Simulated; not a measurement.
# TiSi2: energy over volume and cell shape, part 4 of 4

How does the energy of TiSi2 (Cmcm, No. 63; 6 atoms in the cell) change over two coordinates at once? A grid of runs gives the map.

DFT PBEsol, scalar-relativistic, plane waves, PAW.

## 12. Variant: n_extra_bands 2, ecutwfc left out

File input.yaml:

```yaml
crystal:
  lattice:
    - [1.7418907351, -7.1636638982, 0.0]
    - [1.7418907351, 7.1636638982, 0.0]
    - [0.0, 0.0, 3.5221088094]
  atoms:
    - { symbol: Ti, position: [0.8975108623, 0.1024891377, 0.75] }
    - { symbol: Ti, position: [0.1024891377, 0.8975108623, 0.25] }
    - { symbol: Si, position: [0.5599809709, 0.4400190291, 0.75] }
    - { symbol: Si, position: [0.4400190291, 0.5599809709, 0.25] }
    - { symbol: Si, position: [0.2497198722, 0.7502801278, 0.75] }
    - { symbol: Si, position: [0.7502801278, 0.2497198722, 0.25] }
kpoints:
  mp_grid: { grid: [14, 14, 12] }
hamiltonian:
  xc: pbesol
  pseudopotentials: { kind: paw, paw: { folder: soft_1 } }
scf:
  occupations: { method: gaussian, width: 0.15 }
  n_extra_bands: 2
output:
  forces: true
  eigenvalues: true
  stress: true
```

The run is started by

```bash
$ dft run input.yaml --threads 4 --pin off --max-ram 8192MiB --backend cpu --events-out ev --progress --plain --runs-dir out
```

The log of the run, cut to the lines that bear on the results:

```text
Warning: <dir> the record states the generating functional pbe (its physics header spells it `PBE`), which answers neither for hamiltonian.xc's functional nor for the pbesol family's — results may be inconsistent (PPs are generated against a specific XC)
[...]
Warning: RAYON_NUM_THREADS=4 ignored (pool sized by the plan → 4); use --threads N
[...]
scf.n_extra_bands = 2 over 20 filled bands (N_el = 40.0): the run solves 22 bands
[...]
Pseudopotentials: kind: paw
Pseudopotential: Ti, paw, valence charge 12, recommended cutoff 420 eV (normal), <dir>
[...]
  atom   1  Ti    -0.00000000     0.65016287     0.00000000
  atom   2  Ti     0.00000000    -0.65016287    -0.00000000
  atom   3  Si    -0.00000000     0.50641444     0.00000000
  atom   4  Si     0.00000000    -0.50641444    -0.00000000
  atom   5  Si     0.00000000    -0.02074370    -0.00000000
  atom   6  Si    -0.00000000     0.02074370     0.00000000
[...]
--- Stress (GPa, compression-positive) ---
        0.260176      -0.000000       0.000000
       -0.000000     -13.995771       0.000000
        0.000000       0.000000      -0.346403
  P = ⅓ Tr σ = -4.6940 GPa (-46.940 kbar)
--- Band table (eV; the first three rows and the last of 399) ---
[... band rows left out ...]
[...]
```

It took 27 s on 4 threads of Arm Neoverse N1, shared host; peak memory 0.82 GiB.

| run | ending | energy change | pressure (GPa) | gap (eV) | force (eV/Å) | cycles | time |
| --- | --- | --- | --- | --- | --- | --- | --- |
| step 11 | converged | 0 | -4.7 | 0.00 | 0.65 | 8 | 43 s |
| variant | converged | +0.7 meV/atom | -4.7 | 0.00 | 0.65 | 8 | 27 s |

Changing the band count and cutoff moves the energy by +0.7 meV/atom. Cost: 27 s against 43 s.

## 13. Point (13.166 Å³, 0.948)

File input.yaml:

```yaml
crystal:
  lattice:
    - [1.7575182524, -6.3240247084, 0.0]
    - [1.7575182524, 6.3240247084, 0.0]
    - [0.0, 0.0, 3.5537077008]
  atoms:
    - { symbol: Ti, position: [0.8975108623, 0.1024891377, 0.75] }
    - { symbol: Ti, position: [0.1024891377, 0.8975108623, 0.25] }
    - { symbol: Si, position: [0.5599809709, 0.4400190291, 0.75] }
    - { symbol: Si, position: [0.4400190291, 0.5599809709, 0.25] }
    - { symbol: Si, position: [0.2497198722, 0.7502801278, 0.75] }
    - { symbol: Si, position: [0.7502801278, 0.2497198722, 0.25] }
basis:
  ecutwfc: 520.0
kpoints:
  mp_grid: { grid: [14, 14, 12] }
hamiltonian:
  xc: pbesol
  pseudopotentials: { kind: paw, paw: { folder: soft_1 } }
scf:
  occupations: { method: gaussian, width: 0.15 }
output:
  forces: true
  stress: true
  eigenvalues: true
```

The run is started by

```bash
$ dft run input.yaml --threads 4 --pin off --max-ram 8192MiB --backend cpu --events-out ev --progress --plain --runs-dir out
```

The log of the run, cut to the lines that bear on the results:

```text
Warning: <dir> the record states the generating functional pbe (its physics header spells it `PBE`), which answers neither for hamiltonian.xc's functional nor for the pbesol family's — results may be inconsistent (PPs are generated against a specific XC)
[...]
Warning: RAYON_NUM_THREADS=4 ignored (pool sized by the plan → 4); use --threads N
[...]
Pseudopotentials: kind: paw
Pseudopotential: Ti, paw, valence charge 12, recommended cutoff 420 eV (normal), <dir>
Pseudopotential: Si, paw, valence charge 4, recommended cutoff 420 eV (normal), <dir>
Functional definition: PBEsol
[...]
  atom   1  Ti     0.00000000    -0.68117931     0.00000000
  atom   2  Ti     0.00000000     0.68117931     0.00000000
  atom   3  Si     0.00000000    -0.48488562     0.00000000
  atom   4  Si     0.00000000     0.48488562     0.00000000
  atom   5  Si     0.00000000     0.04902270     0.00000000
  atom   6  Si     0.00000000    -0.04902270     0.00000000
[...]
--- Stress (GPa, compression-positive) ---
        3.604205       0.000000       0.000000
        0.000000      16.911858       0.000000
        0.000000       0.000000       4.708248
  P = ⅓ Tr σ = 8.4081 GPa (84.081 kbar)
--- Band table (eV; the first three rows and the last of 399) ---
[... band rows left out ...]
[...]
```

It took 28 s on 4 threads of Arm Neoverse N1, shared host; peak memory 1 GiB.

Energy on the map's scale: 36 meV/atom.

## 14. Point (13.908 Å³, 0.948)

Changes to input.yaml since step 13:

```diff
@@ -2,5 +2,5 @@
   lattice:
-    - [1.7575182524, -6.3240247084, 0.0]
-    - [1.7575182524, 6.3240247084, 0.0]
-    - [0.0, 0.0, 3.5537077008]
+    - [1.7899388638, -6.440682813, 0.0]
+    - [1.7899388638, 6.440682813, 0.0]
+    - [0.0, 0.0, 3.6192622841]
   atoms:
```

The run is started by

```bash
$ dft run input.yaml --threads 4 --pin off --max-ram 8192MiB --backend cpu --events-out ev --progress --plain --runs-dir out
```

The log of the run, cut to the lines that bear on the results:

```text
[...]
SCF converged after 7 iterations
Free energy (F): -7437.708390 eV
[...]
E sigma→0 (E₀):  -7437.699009 eV
Entropy (-TS):   -0.018763 eV (-3.127 meV/atom)
Fermi energy:    13.126943 eV
[...]
--- Forces (eV/Å), atoms counted from 1 ---
  atom   1  Ti     0.00000000    -0.45138645     0.00000000
  atom   2  Ti    -0.00000000     0.45138645     0.00000000
  atom   3  Si    -0.00000000    -0.25822875     0.00000000
  atom   4  Si     0.00000000     0.25822875     0.00000000
  atom   5  Si     0.00000000     0.03449835     0.00000000
  atom   6  Si    -0.00000000    -0.03449835     0.00000000
[...]
--- Stress (GPa, compression-positive) ---
       -4.821517      -0.000000       0.000000
       -0.000000       7.652699      -0.000000
        0.000000      -0.000000      -4.771977
  P = ⅓ Tr σ = -0.6469 GPa (-6.469 kbar)
--- Band table (eV; the first three rows and the last of 399) ---
[... band rows left out ...]
[...]
```

It took 30 s on 4 threads of Arm Neoverse N1, shared host; peak memory 1.1 GiB.

That is 19 meV/atom from the zero.

## 15. All points together

49 points were computed. Energies in meV/atom, from the relaxed crystal:

| stretch along b over the lengths across it, relative to the relaxed cell ↓, volume per atom (Å³) → | 12.795 | 13.166 | 13.537 | 13.908 | 14.279 | 14.650 | 15.021 |
| --- | --- | --- | --- | --- | --- | --- | --- |
| 1.083 | 110 | 75 | 53 | 42 | 41 | 48 | 62 |
| 1.055 | 79 | 47 | 27 | 19 | 20 | 29 | 46 |
| 1.027 | 58 | 28 | 11 | 5 | 8 | 19 | 37 |
| 1.000 | 48 | 20 | 5 | 0 | 4 | 17 | 36 |
| 0.974 | 49 | 23 | 9 | 5 | 10 | 23 | 44 |
| 0.948 | 62 | 36 | 22 | 19 | 25 | 39 | 59 |
| 0.923 | 86 | 60 | 47 | 43 | 49 | 63 | 83 |

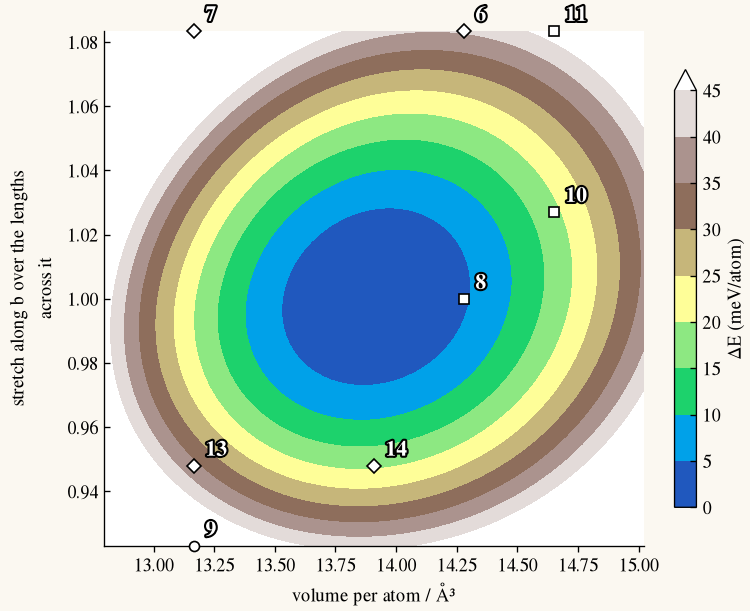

The map; numbers mark the steps of this session that print a point's run. In the figure: filled contours, one colour for all values above the top of the scale. Between grid points the surface is interpolated.

The largest force on an atom (eV/Å) at each point:

```tsv
stretch along b over the lengths across it, relative to the relaxed cell ↓, volume per atom (Å³) →	12.795	13.166	13.537	13.908	14.279	14.650	15.021
1.083	0.56	0.58	0.60	0.62	0.64	0.65	0.66
1.055	0.29	0.34	0.39	0.43	0.46	0.49	0.52
1.027	0.14	0.10	0.16	0.22	0.27	0.32	0.36
1.000	0.32	0.20	0.10	0.01	0.07	0.13	0.19
0.974	0.54	0.42	0.32	0.23	0.14	0.06	0.08
0.948	0.81	0.68	0.56	0.45	0.35	0.26	0.18
0.923	1.08	0.94	0.80	0.68	0.56	0.46	0.36
```

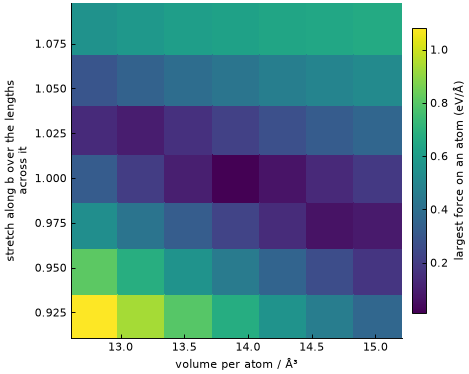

The largest force on an atom over the grid. The picture shows one coloured cell a grid point.

On the same grid, pressure (GPa):

```
stretch along b over the lengths across it, relative to the relaxed cell ↓, volume per atom (Å³) →  12.795  13.166  13.537  13.908  14.279  14.650  15.021
                                                                                             1.083    18.1    12.2     7.1     2.6    −1.3    −4.7    −7.7
                                                                                             1.055    16.8    11.0     5.9     1.5    −2.3    −5.6    −8.6
                                                                                             1.027    15.7    10.0     5.0     0.7    −3.1    −6.4    −9.2
                                                                                             1.000    14.9     9.2     4.3     0.0    −3.7    −6.9    −9.7
                                                                                             0.974    14.3     8.7     3.8    −0.4    −4.1    −7.3   −10.1
                                                                                             0.948    14.0     8.4     3.6    −0.6    −4.3    −7.4   −10.2
                                                                                             0.923    13.9     8.4     3.5    −0.6    −4.3    −7.4   −10.1
```

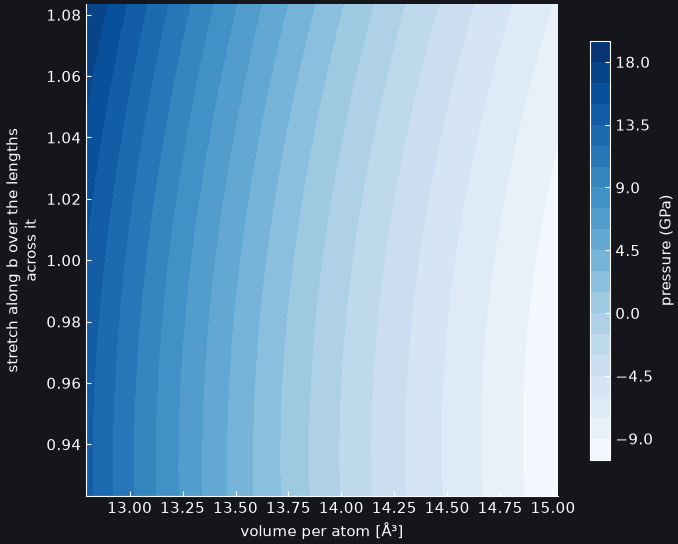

The pressure over the grid. Drawn: filled contours. Between grid points the surface is interpolated.

## 16. Results

The summary covers parts 1 to 4. Changes of volume or cell count from the first structure of part 1.

```
                                                             quantity                                                                               value
                                          relaxed cell (conventional)          a = 3.517 Å, b = 13.348 Å, c = 3.555 Å, α = 90.00°, β = 90.00°, γ = 90.00°
                                                 space group (0.01 Å)                                                                       Cmcm (No. 63)
                                                               volume                                                                       13.91 Å³/atom
                                                         lowest point                                                      (13.908 Å³, 1.000), 0 meV/atom
                                               highest computed point                                   (12.795 Å³, 1.083), 110 meV/atom above the lowest
                                      largest force on an atom (eV/Å)  0.01 at (13.908 Å³, 1.000) to 1.08 at (12.795 Å³, 0.923); 0.01 at the lowest point
                                                       pressure (GPa)  −10.2 at (15.021 Å³, 0.948) to 18.1 at (12.795 Å³, 1.083); 0.0 at the lowest point
                                                  time for all points                                                    30 min on 4 threads, shared host
step 12, run with n_extra_bands 2, ecutwfc left out (against step 11)                                                                       +0.7 meV/atom
```

**Reading.** The relaxed volume is 1.9 % smaller than at the start. The lowest computed point is at (13.908 Å³, 1.000), which is the relaxed crystal itself. No other kind of well shows on this grid. The highest computed point, (12.795 Å³, 1.083), lies 110 meV/atom above the lowest. Round the minimum the valley is somewhat tilted: raising volume per atom shifts the best value of the second coordinate upwards (coupling k₁₂/√(k₁₁k₂₂) about −0.1). A rigid map gives upper bounds: relaxing the other coordinates can only lower a point.
